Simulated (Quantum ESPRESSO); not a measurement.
**Energy mapping worked by hand: NiS2 (Vaesite)**

Can a spin model with two couplings foretell the energy of a further order of NiS2 (Vaesite)?

Main program and level: Quantum ESPRESSO 7.5; PBE with U = 6 eV on Ni d (ortho-atomic projectors); plane waves with GBRV 1.5 PBE potentials, no spin-orbit coupling.

### Step 1. Starting point

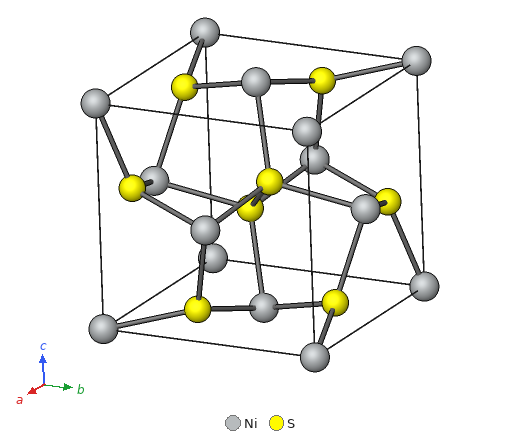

The cell as given, slightly off an axis (nickel light grey, sulfur yellow). Bonds to atoms that aren't drawn are left out. Some periodic images of atoms are drawn too.

The cell comes from the Crystallography Open Database.

### Step 2. The parallel order

All energies count from this run.

Contents of pw.in:

```
&CONTROL
  calculation = 'scf'
  prefix = 'pwscf'
  outdir = './tmp'
  pseudo_dir = './pseudo'
  disk_io = 'nowf'
  tprnfor = .true.
  tstress = .true.
/
&SYSTEM
  ibrav = 0
  celldm(1) = 8
  nat = 12
  ntyp = 2
  ecutwfc = 40
  ecutrho = 280
  nbnd = 80
  occupations = 'smearing'
  smearing = 'fd'
  degauss = 0.00734986
  nspin = 2
  starting_magnetization(1) = 0.1111
  starting_magnetization(2) = 0
/
&ELECTRONS
  conv_thr = 2.4d-08
  electron_maxstep = 150
  mixing_beta = 0.3
/
ATOMIC_SPECIES
Ni     58.6934 ni_pbe_v1.4.uspp.F.UPF
S      32.0600 s_pbe_v1.4.uspp.F.UPF
CELL_PARAMETERS alat
   1.3434299235730    0.0000000000000    0.0000000000000
   0.0000000000000    1.3434299235730    0.0000000000000
   0.0000000000000    0.0000000000000    1.3434299235730
ATOMIC_POSITIONS crystal
Ni      0.0000000000    0.0000000000    0.0000000000
Ni      0.5000000000    0.0000000000    0.5000000000
Ni      0.5000000000    0.5000000000    0.0000000000
Ni      0.0000000000    0.5000000000    0.5000000000
S       0.3955000000    0.3955000000    0.3955000000
S       0.1045000000    0.6045000000    0.8955000000
S       0.8955000000    0.1045000000    0.6045000000
S       0.6045000000    0.8955000000    0.1045000000
S       0.6045000000    0.6045000000    0.6045000000
S       0.8955000000    0.3955000000    0.1045000000
S       0.1045000000    0.8955000000    0.3955000000
S       0.3955000000    0.1045000000    0.8955000000
K_POINTS automatic
4 4 4 0 0 0
HUBBARD {ortho-atomic}
U Ni-3d 6.0000
```

Run with:

```bash
OMP_NUM_THREADS=1 mpirun -n 8 pw.x -nk 8 -in pw.in > pw.out
```

What it wrote:

```text
Program PWSCF v.7.5 starts
     [... lines left out ...]
     number of atoms/cell      =           12
     [... lines left out ...]
     number of electrons       =       120.00
     number of Kohn-Sham states=           80
     kinetic-energy cutoff     =      40.0000  Ry
     charge density cutoff     =     280.0000  Ry
     scf convergence threshold =      2.4E-08
     [... lines left out ...]
     24 Sym. Ops., with inversion, found (18 have fractional translation)
     [... lines left out ...]
     number of k points=    11  Fermi-Dirac smearing, width (Ry)=  0.0073
     [... lines left out ...]
     iteration # 20     ecut=    40.00 Ry     beta= 0.30
     [... lines left out ...]
     Magnetic moment per site  (integrated on atomic sphere of radius R)
     atom   1 (R=0.234)  charge= 16.3227  magn=  1.5270
     atom   2 (R=0.234)  charge= 16.3227  magn=  1.5270
     atom   3 (R=0.234)  charge= 16.3227  magn=  1.5270
     atom   4 (R=0.234)  charge= 16.3227  magn=  1.5270
     atom   5 (R=0.201)  charge=  3.0881  magn=  0.1287
     atom   6 (R=0.201)  charge=  3.0881  magn=  0.1287
     atom   7 (R=0.201)  charge=  3.0881  magn=  0.1287
     atom   8 (R=0.201)  charge=  3.0881  magn=  0.1287
     atom   9 (R=0.201)  charge=  3.0881  magn=  0.1287
     atom  10 (R=0.201)  charge=  3.0881  magn=  0.1287
     atom  11 (R=0.201)  charge=  3.0881  magn=  0.1287
     atom  12 (R=0.201)  charge=  3.0881  magn=  0.1287
     [... lines left out ...]
     Tr[ns(  1)] (up, down, total) =   4.94834  3.44983  8.39817
     [... lines left out ...]
     Tr[ns(  2)] (up, down, total) =   4.94834  3.44983  8.39817
     [... lines left out ...]
     Tr[ns(  3)] (up, down, total) =   4.94834  3.44983  8.39817
     [... lines left out ...]
     Tr[ns(  4)] (up, down, total) =   4.94834  3.44983  8.39817
     [... lines left out ...]
     the Fermi energy is    11.2388 ev
!    total energy              =   -1565.45665055 Ry
     estimated scf accuracy    <       0.00000002 Ry
     smearing contrib. (-TS)   =      -0.00247219 Ry
     [... lines left out ...]
     total magnetization       =     7.90 Bohr mag/cell
     absolute magnetization    =     8.03 Bohr mag/cell
     convergence has been achieved in  20 iterations
     [... lines left out ...]
     Total force =     0.016146     Total SCF correction =     0.000033
     [... lines left out ...]
          total   stress  (Ry/bohr**3)                   (kbar)     P=       58.07
     [... lines left out ...]
   JOB DONE.
```

Elapsed: 2.8 min, on 8 MPI ranks of Arm Neoverse N1, shared host; peak memory 1.7 GiB; 22 min of CPU time.

Spin moment in the atom's sphere by atom:

| atom | spin moment in the atom's sphere (μB) |
| --- | --- |
| Ni1 | 1.53 |
| Ni2 | 1.53 |
| Ni3 | 1.53 |
| Ni4 | 1.53 |
| S5 | 0.13 |
| S6 | 0.13 |
| S7 | 0.13 |
| S8 | 0.13 |
| S9 | 0.13 |
| S10 | 0.13 |
| S11 | 0.13 |
| S12 | 0.13 |

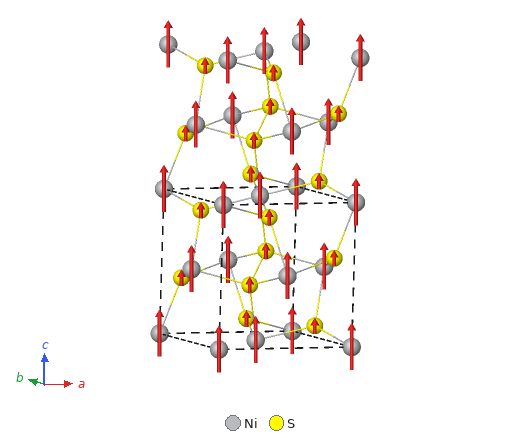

Spin moment in the atom's sphere as arrows, the longest 1.53 μB. Up and down stand for the sign. Arrows give size and sign along the axis of quantisation, drawn up and down the page. Each arrow also spans its atom, so small moments look longer than they are. Bonds to atoms that aren't drawn are left out. 1×1×2 cells are drawn. Some periodic images of atoms are drawn too.

Numbers from this step:

```yaml
smearing_term_ts: 0.03364 eV
pressure: 5.807 GPa
magnetization: 7.903 μB
absolute_magnetization: 8.027 μB
final_state: ferromagnetic
```

### Step 3. The orders used for the fit

The other orders were run with the same settings, on meshes that hold the same points. Free energies are divided by the number of Ni atoms; q is in fractions of the reciprocal vectors of the first run's cell.

| order | atoms | mesh | free energy (eV) | eV per Ni | largest moment (μB) |
| --- | --- | --- | --- | --- | --- |
| F ++++ | 12 | 4×4×4 | -21299.1228 | -5324.7807 | 1.53 |
| AF ++-- | 12 | 4×4×4 | -21299.3311 | -5324.8328 | 1.47 |
| AF q=(1/2,1/2,1/2) +-+-+-+- | 24 | 2×4×4 | -42598.6858 | -5324.8357 | 1.47 |

### Step 4. Counting neighbours

With E = −Σ J e_i·e_j over ordered pairs of unit vectors, turning a neighbour from parallel to opposed costs 2J a Ni atom. So an order lies 2 Σ n J over the parallel one, n being the opposed neighbours in each shell.

| shell | distance (Å) | neighbours | opposed in AF ++-- | opposed in AF q=(1/2,1/2,1/2) +-+-+-+- | opposed in AF q=(0,0,1/2) +-+-+--+ | opposed in AF q=(0,0,1/2) +-+-+-+- |
| --- | --- | --- | --- | --- | --- | --- |
| J1 | 4.02 | 12 | 8 | 6 | 6 | 4 |
| J2 | 5.69 | 6 | 0 | 6 | 2 | 2 |
| J3 | 6.97 | 24 | 16 | 12 | 12 | 16 |

Only J1 and J2 are kept.

### Step 5. Solving

```
2 × 8 × J1 = -52.1 meV    (AF ++--)
2 × 6 × J1 + 2 × 6 × J2 = -55.0 meV    (AF q=(1/2,1/2,1/2) +-+-+-+-)
J1 = -3.26 meV
J2 = -1.33 meV
```

### Step 6. The test

The couplings now give the orders that were left out:

```
2 × 6 × (-3.26) + 2 × 2 × (-1.33) = -44.4 meV    (AF q=(0,0,1/2) +-+-+--+)
2 × 4 × (-3.26) + 2 × 2 × (-1.33) = -31.4 meV    (AF q=(0,0,1/2) +-+-+-+-)
```

The runs themselves:

| order | atoms | mesh | free energy (eV) | eV per Ni | largest moment (μB) | over the parallel order (meV) | foretold (meV) |
| --- | --- | --- | --- | --- | --- | --- | --- |
| AF q=(0,0,1/2) +-+-+--+ | 24 | 4×4×2 | -42598.6030 | -5324.8254 | 1.49 | -44.7 | -44.4 |
| AF q=(0,0,1/2) +-+-+-+- | 24 | 4×4×2 | -42598.5205 | -5324.8151 | 1.49 | -34.4 | -31.4 |

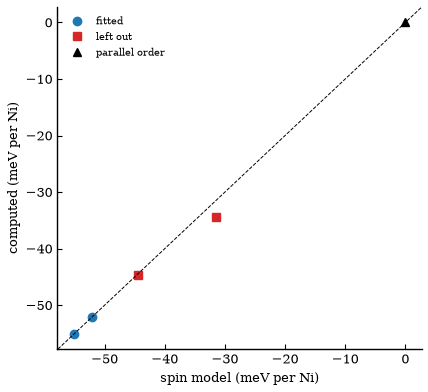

Computed energies of the orders against the model; the dashed line marks agreement.

### Step 7. Results

- J1 (Ni–Ni at 4.02 Å): -3.26 meV
- J2 (Ni–Ni at 5.69 Å): -1.33 meV
- largest miss on the orders left out: 3 meV

What this shows: The model misses the 2 orders left out by 3 meV at most, 5.5 % of the largest energy difference, so it holds on this test. The largest moment changes by 4.0 % between the orders. Shells that were dropped are folded into the couplings or show in the miss. Energies are free energies at an electronic temperature of 1160 K, which lowers moments and differences where the moments are itinerant.

[Logs and program files are shortened in this print: banners, set-up blocks, solver, clock and traceback lines can be left out without a mark of their own.]

[Logs are printed without paths, hosts, clocks, repeated set-up lines and the standing remarks that a program may print on its own settings, such as how far it seeks lower states.]

[Hosts, paths, dates, database ids (printed as entryN), source tags and the programs' standing remarks are cut or masked in the printed files.]

[Where a cell is said to come from a database of computed structures, the database is the Materials Project.]
